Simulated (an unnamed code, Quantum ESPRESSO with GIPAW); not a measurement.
**1H and 17O NMR of Zn(OH)2 (Wulfingite (deuterated)), calculated**

The task is to compute NMR shifts of Zn(OH)2 (Wulfingite (deuterated)) site by site and to simulate its spectra.

Method: DFT, PBEsol, plane-wave PAW (pslibrary 1.0.0 recipes), scalar-relativistic, GIPAW; a patched development version of the program, in Quantum ESPRESSO with GIPAW 8.0dev (patched build).

## (1) Starting point

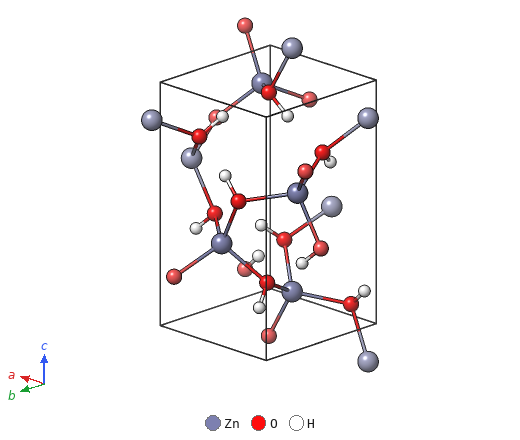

Start, viewed from a free direction; zinc blue, oxygen red, hydrogen white. Some periodic images of atoms are drawn too.

The cell is an entry of the Crystallography Open Database; it need not be the form that is stable at ambient conditions.

This structure had its atoms relaxed beforehand (DFT, PBEsol, plane-wave PAW (pslibrary 1.0.0 recipes), Quantum ESPRESSO with GIPAW), starting from the database entry, since shieldings follow bond lengths closely.

## (2) Self-consistent run

First the ground state. The response equations take the occupied wavefunctions as exact, so conv_thr is set much tighter than for an energy. No empty states are asked for: the response is solved without them. The mesh has a spacing of 0.26 Å⁻¹ at most. The PAW files were made with ld1.x from the pslibrary 1.0.0 recipes, with GIPAW reconstruction switched on.

Contents of run_scf.py:

```python
from ase import Atoms
from ase.calculators.espresso import Espresso, EspressoProfile

atoms = Atoms(
    ['Zn', 'Zn', 'Zn', 'Zn', 'O', 'O', 'O', 'O', 'O', 'O', 'O', 'O', 'H', 'H', 'H', 'H', 'H', 'H', 'H', 'H'],
    cell=[
        [4.90855000, 0.00000000, 0.00000000],
        [0.00000000, 5.14641000, 0.00000000],
        [0.00000000, 0.00000000, 8.48800000],
    ],
    scaled_positions=[
        [0.92718877, 0.14577456, 0.87631155],
        [0.57281123, 0.85422544, 0.37631155],
        [0.42718877, 0.35422544, 0.12368845],
        [0.07281123, 0.64577456, 0.62368845],
        [0.82104700, 0.81721683, 0.77452993],
        [0.67895300, 0.18278317, 0.27452993],
        [0.32104700, 0.68278317, 0.22547007],
        [0.17895300, 0.31721683, 0.72547007],
        [0.88300879, 0.61716213, 0.41887028],
        [0.61699121, 0.38283787, 0.91887028],
        [0.38300879, 0.88283787, 0.58112972],
        [0.11699121, 0.11716213, 0.08112972],
        [0.75078426, 0.32358366, 0.34564445],
        [0.74921574, 0.67641634, 0.84564445],
        [0.25078426, 0.17641634, 0.65435555],
        [0.24921574, 0.82358366, 0.15435555],
        [0.53458063, 0.85817567, 0.66018537],
        [0.96541937, 0.14182433, 0.16018537],
        [0.03458063, 0.64182433, 0.33981463],
        [0.46541937, 0.35817567, 0.83981463],
    ],
    pbc=True,
)
atoms.calc = Espresso(
    profile=EspressoProfile(command='mpirun -np 4 pw.x -nk 4', pseudo_dir='./'),
    pseudopotentials={
        'Zn': 'Zn.pbesol-dn-kjpaw_psl.1.0.0-gipaw.UPF',
        'O': 'O.pbesol-n-kjpaw_psl.1.0.0-gipaw.UPF',
        'H': 'H.pbesol-kjpaw_psl.1.0.0-gipaw.UPF',
    },
    input_data={
        'control': {'calculation': 'scf', 'prefix': 'x', 'outdir': './tmp/'},
        'system': {'ecutwfc': 55, 'ecutrho': 330, 'nbnd': 52},
        'electrons': {'conv_thr': 1.0e-10, 'mixing_beta': 0.7, 'electron_maxstep': 100},
    },
    kpts=(5, 5, 3),
    koffset=(1, 1, 1),
)
print('energy', atoms.get_potential_energy(), 'eV')
```

ASE writes espresso.pwi from it and starts pw.x, whose log goes to espresso.pwo.

On the command line:

```bash
$ python run_scf.py
```

The log of the run:

```text
Warning: card &CELL ignored
Warning: card &FCP ignored
Warning: card &RISM ignored

     using ibrav=0 with symmetry is DISCOURAGED, use correct ibrav instead

     bravais-lattice index     =            0
     lattice parameter (alat)  =       9.2758  a.u.
     unit-cell volume          =    1446.9702 (a.u.)^3
     number of atoms/cell      =           20
     number of atomic types    =            3
     number of electrons       =       104.00
     number of Kohn-Sham states=           52
     kinetic-energy cutoff     =      55.0000  Ry
     charge density cutoff     =     330.0000  Ry
     scf convergence threshold =      1.0E-10
     mixing beta               =       0.7000
     number of iterations used =            8  plain     mixing
     Exchange-correlation= SLA-PW-PSX-PSC
                           (   1   4  10   8   0   0   0)
[...]
Zn               12.00    65.38000     Zn( 1.00)
     O                 6.00    15.99900     O ( 1.00)
     H                 1.00     1.00800     H ( 1.00)

      4 Sym. Ops. (no inversion) found ( 3 have fractional translation)
[...]
number of k points=    18
[...]
Dense  grid:   146497 G-vectors     FFT dimensions: (  54,  60,  96)

     Smooth grid:    79717 G-vectors     FFT dimensions: (  48,  48,  80)

     Check: negative core charge=   -0.000003

     Initial potential from superposition of free atoms

     starting charge     103.9859, renormalised to     104.0000
     Starting wfcs are   76 randomized atomic wfcs

     Self-consistent Calculation

     iteration #  1     ecut=    55.00 Ry     beta= 0.70
     Davidson diagonalization with overlap
     ethr =  1.00E-02,  avg # of iterations =  2.0

     total energy              =   -1301.33217224 Ry
     estimated scf accuracy    <       2.71534644 Ry

     iteration #  2     ecut=    55.00 Ry     beta= 0.70
     Davidson diagonalization with overlap
     ethr =  2.61E-03,  avg # of iterations =  5.0

     total energy              =   -1302.57037722 Ry
     estimated scf accuracy    <       1.45163684 Ry

     iteration #  3     ecut=    55.00 Ry     beta= 0.70
     Davidson diagonalization with overlap
     ethr =  1.40E-03,  avg # of iterations =  2.0

     total energy              =   -1302.50706178 Ry
     estimated scf accuracy    <       0.29185445 Ry

[...]
total energy              =   -1302.85434819 Ry
[...]
iteration # 30     ecut=    55.00 Ry     beta= 0.70
     Davidson diagonalization with overlap
     ethr =  2.08E-12,  avg # of iterations =  3.4

     total energy              =   -1302.85434819 Ry
     estimated scf accuracy    <          1.3E-09 Ry

     iteration # 31     ecut=    55.00 Ry     beta= 0.70
     Davidson diagonalization with overlap
     ethr =  1.25E-12,  avg # of iterations =  6.0

     End of self-consistent calculation
     [one-electron energies left out]

!    total energy              =   -1302.85434819 Ry
     total all-electron energy =    -15567.312787 Ry
     estimated scf accuracy    <          2.5E-11 Ry

     The total energy is the sum of the following terms:
     one-electron contribution =    -566.25796904 Ry
     hartree contribution      =     369.45230823 Ry
     xc contribution           =    -251.46979908 Ry
     ewald contribution        =    -408.95947443 Ry
     one-center paw contrib.   =    -445.61941387 Ry

     convergence has been achieved in  31 iterations
[...]
JOB DONE.
```

Wall time 5.5 min (4 MPI ranks of Arm Neoverse V1, shared host); peak memory 1.3 GiB; 22 min of CPU time.

It converged in 31 cycles to an estimated accuracy of 3e-11 Ry, on 18 irreducible k-points.

## (3) GIPAW: job nmr

The job finds the current that a weak uniform field induces (applied as a long wave, q_gipaw) and the field that this current makes at each nucleus. On atoms with p or d valence electrons much of the paramagnetic part arises close to the nucleus, where the PAW partial waves rebuild the true states. pawproj makes the reconstruction use the PAW data sets' own projectors.

Contents of nmr.in:

```
&inputgipaw
  job = 'nmr'
  prefix = 'x'
  tmp_dir = './tmp/'
  restart_mode = 'from_scratch'
  verbosity = 'low'
  q_gipaw = 0.01
  spline_ps = .true.
  conv_threshold = 1.0d-11
  use_nmr_macroscopic_shape = .false.
  pawproj(1) = .true.
  pawproj(2) = .true.
  pawproj(3) = .true.
/
```

On the command line:

```bash
$ mpirun -np 4 gipaw.x -in nmr.in > nmr.out
```

The log of the run:

```text
[banner, memory and clock lines left out]
[a note of our patched build left out]

     Parallelizing q-star over 1 images

     IMPORTANT: XC functional enforced from input :
     Exchange-correlation= PBESOL
                           (   1   4  10   8   0   0   0)
     Any further DFT definition will be discarded
     Please, verify this is what you really want

     Check: negative core charge=   -0.000003
[...]
projs nearly linearly dependent: l=0  n1,n2= 1, 2  s=  0.99970544
[...]
alpha_pv=     36.4720 eV

     spline_ps is .false., expect some extrapolation errors

     q-space interpolation up to    66.00 Rydberg

     GIPAW job: nmr
     NMR macroscopic correction: no
[...]
Computing the magnetic susceptibility     isolve=0    ethr=  0.1000E-10
     Starting from scratch
     k-point #    1 of    18      pool #  1    cpu time:       1.7
[...]
End of magnetic susceptibility calculation

     f-sum rule (1st term):
           -74.9962          0.0000          0.0000
             0.0000        -74.9872          0.0000
             0.0000          0.0000        -75.0312

     f-sum rule (2nd term):
            -1.4459          0.0000          0.0000
             0.0000         -1.4547          0.0000
             0.0000          0.0000         -1.4116

     f-sum rule (should be   -76.4409):
           -76.4421          0.0000          0.0000
             0.0000        -76.4420          0.0000
             0.0000          0.0000        -76.4428

[... susceptibilities left out ...]
     Contributions to the NMR chemical shifts: -------------------------------

     Macroscopic shape contribution in ppm:                    0.00
             0.0000          0.0000          0.0000
             0.0000          0.0000          0.0000
             0.0000          0.0000          0.0000

     Core contribution in ppm:

     Atom  1  Zn  pos: (  0.927189  0.152839  1.515342)  core sigma:        2274.59
     Atom  2  Zn  pos: (  0.572811  0.895620  0.650728)  core sigma:        2274.59
     Atom  3  Zn  pos: (  0.427189  0.371391  0.213885)  core sigma:        2274.59
     Atom  4  Zn  pos: (  0.072811  0.677068  1.078499)  core sigma:        2274.59
     Atom  5  O   pos: (  0.821047  0.856818  1.339339)  core sigma:         270.50
     Atom  6  O   pos: (  0.678953  0.191641  0.474725)  core sigma:         270.50
     Atom  7  O   pos: (  0.321047  0.715870  0.389889)  core sigma:         270.50
     Atom  8  O   pos: (  0.178953  0.332589  1.254503)  core sigma:         270.50
     Atom  9  O   pos: (  0.883009  0.647069  0.724322)  core sigma:         270.50
     Atom 10  O   pos: (  0.616991  0.401390  1.588936)  core sigma:         270.50
     Atom 11  O   pos: (  0.383009  0.925619  1.004906)  core sigma:         270.50
     Atom 12  O   pos: (  0.116991  0.122840  0.140292)  core sigma:         270.50
     Atom 13  H   pos: (  0.750784  0.339264  0.597698)  core sigma:           0.00
     Atom 14  H   pos: (  0.749216  0.709194  1.462312)  core sigma:           0.00
     Atom 15  H   pos: (  0.250784  0.184965  1.131530)  core sigma:           0.00
     Atom 16  H   pos: (  0.249216  0.863493  0.266916)  core sigma:           0.00
     Atom 17  H   pos: (  0.534581  0.899761  1.141611)  core sigma:           0.00
     Atom 18  H   pos: (  0.965419  0.148697  0.276997)  core sigma:           0.00
     Atom 19  H   pos: (  0.034581  0.672926  0.587617)  core sigma:           0.00
     Atom 20  H   pos: (  0.465419  0.375532  1.452231)  core sigma:           0.00

     Bare contribution in ppm:

     Atom  1  Zn  pos: (  0.927189  0.152839  1.515342)  bare sigma:          36.73
[...]
Atom  2  Zn  pos: (  0.572811  0.895620  0.650728)  bare sigma:          36.73
[...]
Atom  3  Zn  pos: (  0.427189  0.371391  0.213885)  bare sigma:          36.73
[...]
Atom  4  Zn  pos: (  0.072811  0.677068  1.078499)  bare sigma:          36.73
[...]
Atom  5  O   pos: (  0.821047  0.856818  1.339339)  bare sigma:          72.10
[...]
Atom  6  O   pos: (  0.678953  0.191641  0.474725)  bare sigma:          72.10
[...]
Atom  7  O   pos: (  0.321047  0.715870  0.389889)  bare sigma:          72.10
[...]
Atom  8  O   pos: (  0.178953  0.332589  1.254503)  bare sigma:          72.10
[...]
Atom  9  O   pos: (  0.883009  0.647069  0.724322)  bare sigma:          71.25
[...]
Atom 10  O   pos: (  0.616991  0.401390  1.588936)  bare sigma:          71.25
[...]
Atom 11  O   pos: (  0.383009  0.925619  1.004906)  bare sigma:          71.25
[...]
Atom 12  O   pos: (  0.116991  0.122840  0.140292)  bare sigma:          71.25
[...]
Atom 13  H   pos: (  0.750784  0.339264  0.597698)  bare sigma:          13.77
[...]
Atom 14  H   pos: (  0.749216  0.709194  1.462312)  bare sigma:          13.77
[...]
Atom 15  H   pos: (  0.250784  0.184965  1.131530)  bare sigma:          13.77
[...]
Atom 15  H   pos: (  0.250784  0.184965  1.131530)  para_oo sigma:           0.00
[...]
Atom 16  H   pos: (  0.249216  0.863493  0.266916)  para_oo sigma:           0.00
[...]
Atom 17  H   pos: (  0.534581  0.899761  1.141611)  para_oo sigma:           0.00
[...]
Atom 18  H   pos: (  0.965419  0.148697  0.276997)  para_oo sigma:           0.00
[...]
Atom 19  H   pos: (  0.034581  0.672926  0.587617)  para_oo sigma:           0.00
[...]
Atom 20  H   pos: (  0.465419  0.375532  1.452231)  para_oo sigma:           0.00
[...]
Paramagnetic US L_R Q_R contribution in ppm:

     Atom  1  Zn  pos: (  0.927189  0.152839  1.515342)  para_lq sigma:       -1802.73
[...]
Atom  2  Zn  pos: (  0.572811  0.895620  0.650728)  para_lq sigma:       -1802.73
[...]
Atom  3  Zn  pos: (  0.427189  0.371391  0.213885)  para_lq sigma:       -1802.73
[...]
Atom  4  Zn  pos: (  0.072811  0.677068  1.078499)  para_lq sigma:       -1802.73
[...]
Atom  5  O   pos: (  0.821047  0.856818  1.339339)  para_lq sigma:        -210.28
[...]
Atom  6  O   pos: (  0.678953  0.191641  0.474725)  para_lq sigma:        -210.28
[...]
Atom  7  O   pos: (  0.321047  0.715870  0.389889)  para_lq sigma:        -210.28
[...]
Atom  8  O   pos: (  0.178953  0.332589  1.254503)  para_lq sigma:        -210.28
[...]
Atom  9  O   pos: (  0.883009  0.647069  0.724322)  para_lq sigma:        -210.71
[...]
Atom 10  O   pos: (  0.616991  0.401390  1.588936)  para_lq sigma:        -210.71
[...]
Atom 11  O   pos: (  0.383009  0.925619  1.004906)  para_lq sigma:        -210.71
[...]
Atom 12  O   pos: (  0.116991  0.122840  0.140292)  para_lq sigma:        -210.71
[...]
Atom 13  H   pos: (  0.750784  0.339264  0.597698)  para_lq sigma:           0.00
[...]
Atom 14  H   pos: (  0.749216  0.709194  1.462312)  para_lq sigma:           0.00
[...]
Atom 15  H   pos: (  0.250784  0.184965  1.131530)  para_lq sigma:           0.00
[...]
Atom 16  H   pos: (  0.249216  0.863493  0.266916)  para_lq sigma:           0.00
[...]
Atom 17  H   pos: (  0.534581  0.899761  1.141611)  para_lq sigma:           0.00
[...]
Atom 18  H   pos: (  0.965419  0.148697  0.276997)  para_lq sigma:           0.00
[...]
Atom 19  H   pos: (  0.034581  0.672926  0.587617)  para_lq sigma:           0.00
[...]
Atom 20  H   pos: (  0.465419  0.375532  1.452231)  para_lq sigma:           0.00
[...]
Total NMR chemical shifts in ppm: ---------------------------------------
     (adopting the Simpson convention for anisotropy and asymmetry)-----------

     Atom  1  Zn  pos: (  0.927189  0.152839  1.515342)  Total sigma:        1479.52
          1460.3109         -1.3897          6.0483
             6.1149       1479.9034         35.7294
            -2.5925         28.2172       1498.3561

     Zn      1    anisotropy:     64.52    eta:    0.1082
[...]
Atom  2  Zn  pos: (  0.572811  0.895620  0.650728)  Total sigma:        1479.52
[... its tensor is left out ...]
     Atom  3  Zn  pos: (  0.427189  0.371391  0.213885)  Total sigma:        1479.52
[... its tensor is left out ...]
     Atom  4  Zn  pos: (  0.072811  0.677068  1.078499)  Total sigma:        1479.52
[... its tensor is left out ...]
     Atom  5  O   pos: (  0.821047  0.856818  1.339339)  Total sigma:         259.44
           253.3518          8.7098          0.0870
            12.3681        264.4477        -19.4208
            -2.6462        -23.8445        260.5158

     O       5    anisotropy:     40.61    eta:    0.5838
[...]
Atom  6  O   pos: (  0.678953  0.191641  0.474725)  Total sigma:         259.44
[... its tensor is left out ...]
     Atom  7  O   pos: (  0.321047  0.715870  0.389889)  Total sigma:         259.44
[... its tensor is left out ...]
     Atom  8  O   pos: (  0.178953  0.332589  1.254503)  Total sigma:         259.44
[... its tensor is left out ...]
     Atom  9  O   pos: (  0.883009  0.647069  0.724322)  Total sigma:         256.33
           268.5219         15.7804        -21.2440
            13.9037        243.0288          8.6883
           -26.6827          2.8925        257.4461

     O       9    anisotropy:     49.15    eta:    0.8334
[...]
Atom 10  O   pos: (  0.616991  0.401390  1.588936)  Total sigma:         256.33
[... its tensor is left out ...]
     Atom 11  O   pos: (  0.383009  0.925619  1.004906)  Total sigma:         256.33
[... its tensor is left out ...]
     Atom 12  O   pos: (  0.116991  0.122840  0.140292)  Total sigma:         256.33
[... its tensor is left out ...]
     Atom 13  H   pos: (  0.750784  0.339264  0.597698)  Total sigma:          14.68
             7.4944          8.8559          6.8233
             9.2335         24.1878         11.9734
             7.4947         12.2931         12.3726

     H      13    anisotropy:     32.48    eta:    0.1385
[...]
Atom 14  H   pos: (  0.749216  0.709194  1.462312)  Total sigma:          14.68
[... its tensor is left out ...]
     Atom 15  H   pos: (  0.250784  0.184965  1.131530)  Total sigma:          14.68
[... its tensor is left out ...]
     Atom 16  H   pos: (  0.249216  0.863493  0.266916)  Total sigma:          14.68
[... its tensor is left out ...]
     Atom 17  H   pos: (  0.534581  0.899761  1.141611)  Total sigma:          14.48
            23.9676         -2.7477         15.5679
            -2.8065          2.4222         -1.5918
            15.6622         -1.6505         17.0471

     H      17    anisotropy:     33.47    eta:    0.1150
[...]
Atom 18  H   pos: (  0.965419  0.148697  0.276997)  Total sigma:          14.48
[... its tensor is left out ...]
     Atom 19  H   pos: (  0.034581  0.672926  0.587617)  Total sigma:          14.48
[... its tensor is left out ...]
     Atom 20  H   pos: (  0.465419  0.375532  1.452231)  Total sigma:          14.48
[... its tensor is left out ...]
```

Wall time 37 min (4 MPI ranks); peak memory 0.66 GiB.

The f-sum rule is met to 0.0019 of 76.4 (0.002 %). Converged shieldings require that this miss be small, but a small miss does not prove them.

From the symmetric part of each tensor, with principal values σ11 ≤ σ22 ≤ σ33: σ_iso is their mean, the span is σ33 − σ11 and the skew 3(σ_iso − σ22)/span. (gipaw.x prints an anisotropy in another convention.)

```csv
site,atom no.,atoms in cell,σ_iso (ppm),span (ppm),skew
Zn,1,4,1480,67,0.86
O(1),5,4,259.4,48.5,0.35
O(2),9,4,256.3,62.8,0.13
H(1),13,4,14.68,33.98,0.82
H(2),17,4,14.48,34.76,0.85
```

The macroscopic shape term is switched off. For a spherical sample the valence susceptibility of this run would add about 8 ppm to every site, a rough estimate, since the susceptibility converges slowly and lacks part of the PAW terms. Differences within the crystal don't depend on it, but shieldings of different compounds can't be compared to better than a few ppm without it.

In this run the largest span is that of Zn (site symmetry 1), with principal values 1456, 1460 and 1523 ppm. On O(1) the most shielded direction lies 6° off its short bond to H. On O(2) the most shielded direction lies 7° off its short bond to H.

How the isotropic values are made up (ppm). The core part is that of the free atom's core; bare is the current of the smooth valence states; the last two are what the PAW spheres add to the diamagnetic and the paramagnetic current:

| site | core | bare | reconstruction, dia | reconstruction, para |
| --- | --- | --- | --- | --- |
| Zn | 2274.6 | 36.7 | 214.3 | -1046.1 |
| O(1) | 270.5 | 72.1 | 17.8 | -100.9 |
| O(2) | 270.5 | 71.2 | 17.7 | -103.1 |
| H(1) | 0.0 | 13.8 | 0.9 | 0.0 |
| H(2) | 0.0 | 13.6 | 0.9 | 0.0 |

[end of part 1 of 2]

[Banner, clock, file and message-heading lines were taken out of the pw.x and gipaw.x logs.]

[Logs are printed without paths, hosts, clocks, repeated set-up lines and the standing remarks that a program may print on its own settings, such as how far it seeks lower states.]

[Hosts, paths, dates, database ids (printed as entryN), source tags and the programs' standing remarks are cut or masked in the printed files.]

[Where no reference line passes its bar on scatter, no shift is given, so a measured shift of this compound may stand uncompared.]
